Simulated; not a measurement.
# Bi2Te3 (Tellurobismuthite, R-3m): zone-centre modes under pressure, part 3 of 3

Wanted: Grüneisen parameters and pressure coefficients of the modes of Bi2Te3 (Tellurobismuthite, R-3m).

DFT PBEsol+D3(BJ), scalar-relativistic, plane waves, PAW; PAW set soft_1.

So far, highest optical mode at the zone centre (no LO-TO term) (cm⁻¹): step 4 (zone-centre response at rest) 145; step 6 (volume ratio 1.06) 138.

### Step 8. Zone-centre modes of the member: 0.92 times the volume at rest

The zone-centre modes follow for 0.92 times the volume at rest.

The input, input.yaml:

```yaml
crystal:
  lattice:
    - [2.0919397871, 1.2077819992, 9.6656484391]
    - [-2.0919397871, 1.2077819992, 9.6656484391]
    - [0.0, -2.4155639985, 9.6656484391]
  atoms:
    - { symbol: Te, position: [1.0, 0.0, 0.0] }
    - { symbol: Te, position: [0.2049562459, 0.2049562459, 0.2049562459] }
    - { symbol: Te, position: [0.7950437541, 0.7950437541, 0.7950437541] }
    - { symbol: Bi, position: [0.401207517, 0.401207517, 0.401207517] }
    - { symbol: Bi, position: [0.598792483, 0.598792483, 0.598792483] }
kpoints:
  mp_grid: { grid: [9, 9, 9] }
hamiltonian:
  xc: pbesol
  dispersion: d3bj
  pseudopotentials: { kind: paw, paw: { folder: soft_1 }, xc_functional: pbe }
scf:
  occupations: { method: gaussian, width: 0.01 }
output:
  eigenvalues: true
phonons:
  method: dfpt
```

On the command line:

```
$ dft run input.yaml --threads 8 --pin off --max-ram 16384MiB --backend cpu --events-out ev --progress --plain --runs-dir out
```

Numbers of over 12 decimals in the logs are rounded to 6 here.

What it wrote:

```text
[...]
Crystal: 5 atoms, lattice volume = 146.528 Å³
Basis set: ecut = 420 eV, 2835 PW (Γ), exchange–correlation on 144×144×144 points (8 copies of the dense FFT grid, shifted against one another)
Bands: 47, of which v1, the nominal top of the filled ones, is band 39 counted from 1 (38 counted from 0)
Symmetry: 12 space group operations
k-points: 205 of 729 (irreducible under 2 space group operations, time reversal used)
[...]
k-point 2: bands = [... 35 lower, 9.3933, 10.3949, 10.7699, 11.0788, 12.5933, 13.0774, 13.1061, 14.0629, ... 4 higher]
  k-point 204: bands = [... 35 lower, 9.5177, 10.6627, 10.7260, 11.4603, 12.3270, 12.3682, 12.8422, 13.8856, ... 4 higher]
[...]
ASR residual: 1.920e-4 → 0.000e0 eV/Å²; symmetrization residual: 1.487e-4 eV/Å²
[...]
ASR residual per site (eV/Å²): 1.92e-4 8.08e-5 8.08e-5 7.56e-5 7.56e-5
[...]
[key lines of the parts left out:]
SCF converged after 11 iterations
Free energy (F): -45196.940918 eV
Fermi energy:    11.891102 eV
```

Elapsed: 6.2 min, on 8 threads of Arm Neoverse V1, shared host; peak memory 4.6 GiB.

This step gave:

```
sum-rule residual before enforcement                    : 1.92e-4 eV/Å²
highest optical mode at the zone centre (no LO-TO term) : 159.5 cm⁻¹
lowest optical zone-centre mode                         : 54.85 cm⁻¹
```

Without the LO-TO term. Patterns of degenerate modes are one choice out of their space. Modes at Γ, with each element's share of the kinetic energy:

| mode | frequency (cm⁻¹) | symmetry | Te % | Bi % |
| --- | --- | --- | --- | --- |
| 1 | 0.0 | acoustic | 48 | 52 |
| 2 | 0.0 | acoustic | 48 | 52 |
| 3 | 0.0 | acoustic | 48 | 52 |
| 4 | 54.9 | Eg | 24 | 76 |
| 5 | 54.9 | Eg | 24 | 76 |
| 6 | 86.0 | A1g | 37 | 63 |
| 7 | 93.7 | Eu | 55 | 45 |
| 8 | 93.7 | Eu | 55 | 45 |
| 9 | 109.7 | Eu | 97 | 3 |
| 10 | 109.7 | Eu | 97 | 3 |
| 11 | 121.5 | A2u | 93 | 7 |
| 12 | 130.8 | Eg | 76 | 24 |
| 13 | 130.8 | Eg | 76 | 24 |
| 14 | 142.0 | A2u | 59 | 41 |
| 15 | 159.5 | A1g | 63 | 37 |

Without the LO-TO term the lowest optical mode is real, 54.9 cm⁻¹, and the highest lies at 159.5 cm⁻¹.

For the highest optical mode at the zone centre (no LO-TO term), step 4 gave 145 cm⁻¹; this run, with volume ratio 0.92, gives 160 cm⁻¹ (+10 %).

### Step 9. All members side by side

The members are set side by side, also those not shown above.

Each row is one cell with its response, relaxed at fixed volume as far as symmetry leaves anything free; energies are extrapolated to zero smearing, and E0 is that at rest; members with a gap under 0.05 eV are left out; shape and atoms are relaxed in each cell where symmetry leaves them free; all runs use 9×9×9 k points and Gaussian smearing of 0.01 eV. State of the crystal along the series:

| volume ratio | V (Å³/atom) | pressure (GPa) | E - E0 (meV/atom) | first cell vector (Å) | third cell vector (Å) | gap on mesh (eV) |
| --- | --- | --- | --- | --- | --- | --- |
| 0.92 | 29.31 | 5.072 | 36.92 | 9.963 | 9.963 | 0.1924 |
| 0.94 | 29.94 | 3.557 | 19.82 | 10.01 | 10.01 | 0.1874 |
| 0.96 | 30.58 | 2.214 | 8.399 | 10.06 | 10.06 | 0.1825 |
| 0.98 | 31.22 | 1.032 | 1.996 | 10.12 | 10.12 | 0.1796 |
| 0.99 | 31.54 | 0.4962 | 0.4855 | 10.15 | 10.15 | 0.1787 |
| 1 | 31.85 | -0.002631 | 0 | 10.18 | 10.18 | 0.1795 |
| 1.02 | 32.49 | -0.8923 | 1.823 | 10.26 | 10.26 | 0.1846 |
| 1.04 | 33.13 | -1.643 | 6.91 | 10.34 | 10.34 | 0.1977 |
| 1.06 | 33.77 | -2.248 | 14.69 | 10.44 | 10.44 | 0.2234 |

Each mode is tracked from rest by its pattern, and modes that stay within 0.3 cm⁻¹ of each other stand once; members with a gap under 0.05 eV are left out; shape and atoms are relaxed in each cell where symmetry leaves them free; all runs use 9×9×9 k points and Gaussian smearing of 0.01 eV. Optical modes along the series:

| V (Å³/atom) | mode 4 Eg (cm⁻¹) | mode 6 A1g (cm⁻¹) | mode 7 Eu (cm⁻¹) | mode 9 Eu (cm⁻¹) | mode 11 A2u (cm⁻¹) | mode 12 Eg (cm⁻¹) | mode 14 A2u (cm⁻¹) | mode 15 A1g (cm⁻¹) |
| --- | --- | --- | --- | --- | --- | --- | --- | --- |
| 29.31 | 54.85 | 85.97 | 93.72 | 109.7 | 121.5 | 130.8 | 142 | 159.5 |
| 29.94 | 52.58 | 82.07 | 89.61 | 107.9 | 117.7 | 127.3 | 139.2 | 155.3 |
| 30.58 | 50.32 | 78.2 | 85.54 | 106.2 | 114.2 | 123.9 | 136.6 | 151.4 |
| 31.22 | 48.1 | 74.37 | 81.59 | 104.6 | 111.1 | 120.6 | 134.3 | 147.9 |
| 31.54 | 47.03 | 72.49 | 79.66 | 103.8 | 109.7 | 119 | 133.2 | 146.3 |
| 31.85 | 45.95 | 70.6 | 77.79 | 103 | 108.3 | 117.4 | 132.2 | 144.8 |
| 32.49 | 43.87 | 66.87 | 74.31 | 101.6 | 106.1 | 114.4 | 130.5 | 142.1 |
| 33.13 | 41.91 | 63.24 | 71.19 | 100.4 | 104.4 | 111.7 | 129.1 | 139.9 |
| 33.77 | 40.11 | 59.79 | 68.64 | 99.34 | 103.3 | 109.2 | 128.2 | 138.2 |

From cubic fits (parabolas where under five rows exist) of ln ω and P against ln V through the rows within about 4 % of rest: γ = −d ln ω / d ln V and dω/dP = γ ω / B. Slopes at rest:

| mode | fitted frequency at rest (cm⁻¹) | Grüneisen parameter γ | dω/dP (cm⁻¹/GPa) |
| --- | --- | --- | --- |
| mode 4 Eg | 45.9 | 2.31 | 2.21 |
| mode 6 A1g | 70.6 | 2.66 | 3.91 |
| mode 7 Eu | 77.8 | 2.35 | 3.8 |
| mode 9 Eu | 103 | 0.72 | 1.54 |
| mode 11 A2u | 108.4 | 1.16 | 2.61 |
| mode 12 Eg | 117.4 | 1.31 | 3.2 |
| mode 14 A2u | 132.2 | 0.72 | 1.97 |
| mode 15 A1g | 144.8 | 1 | 3.03 |

### Step 10. Results

```json
{"members": "9", "highest optical mode at the zone centre (no LO-TO term), at rest": "144.8 cm⁻¹", "bulk modulus at rest": "48.1 GPa", "mode 11 A2u, γ": "1.16", "mode 12 Eg, γ": "1.31", "mode 14 A2u, γ": "0.72", "mode 15 A1g, γ": "1.00"}
```

The series spans -2.2 to 5.1 GPa, and the slope at rest gives a bulk modulus of 48 GPa. Among the modes in the table of slopes γ runs from 0.72 (mode 9 Eu) to 2.66 (mode 6 A1g). One k mesh and one cutoff serve the ground states and modes of all volumes. At volume ratio 0.9 the gap on the mesh is under 0.05 eV, where mesh and smearing no longer suit, so this member is left out. These are harmonic frequencies at zero temperature: anharmonic shifts, linewidths and thermal expansion are left out. Spin-orbit coupling is left out, which can matter for the heavy elements here. In the phonons the program holds the C6 weights of the dispersion term fixed, leaving out their change with coordination. The PAW files were made for PBE; the program adapts parts of them to the functional of the run, but their partial waves stay those of PBE, an approximation that was not tested in this session. Only the zone centre was solved, so an instability at another wavevector cannot show here.

Comparison with the measured values:

| quantity | measured | PBEsol+D3(BJ), PAW; PAW set soft_1 |
| --- | --- | --- |
| Raman mode, Eg (low) (cm⁻¹) | 35.8 | 46 (+28.4 %) |
| Raman mode, A1g (low) (cm⁻¹) | 62.5 | 71 (+13.0 %) |
| Raman mode, Eg (high) (cm⁻¹) | 103 | 117 (+14.0 %) |
| Raman mode, A1g (high) (cm⁻¹) | 134 | 145 (+8.1 %) |
| infrared mode, Eu infrared-active phonon … (cm⁻¹) | 57 | 78 (+37.2 %) |

Measured values from arxiv:1811.12168 (2018) and arxiv:1905.01429 (2019).

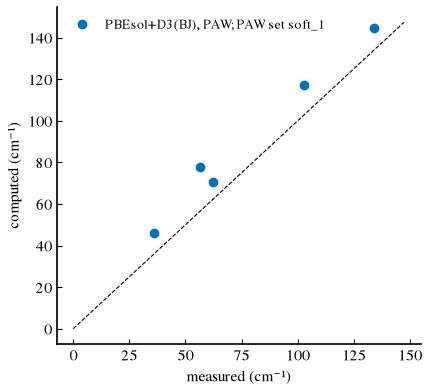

Computed against measured frequencies; the dashed line marks agreement.

How well it matches: Measured modes were matched to the nearest mode of that symmetry; at PBEsol+D3(BJ), PAW; PAW set soft_1, 5 of them have a partner, and the computed frequencies miss them by 20.1 % on average (mean signed +20.1 %), which is a clear miss. The grades are ours: good and fair within 3 and 7 % for the Raman mode and 3 and 7 % for the infrared mode. Zero-point motion and thermal expansion (measured at up to 300 K) are not in the computed Raman mode and infrared mode.

[Logs are printed without paths, hosts, clocks, repeated set-up lines and the standing remarks that a program may print on its own settings, such as how far it seeks lower states.]

[Hosts, paths, dates, database ids (printed as entryN), source tags and the programs' standing remarks are cut or masked in the printed files.]
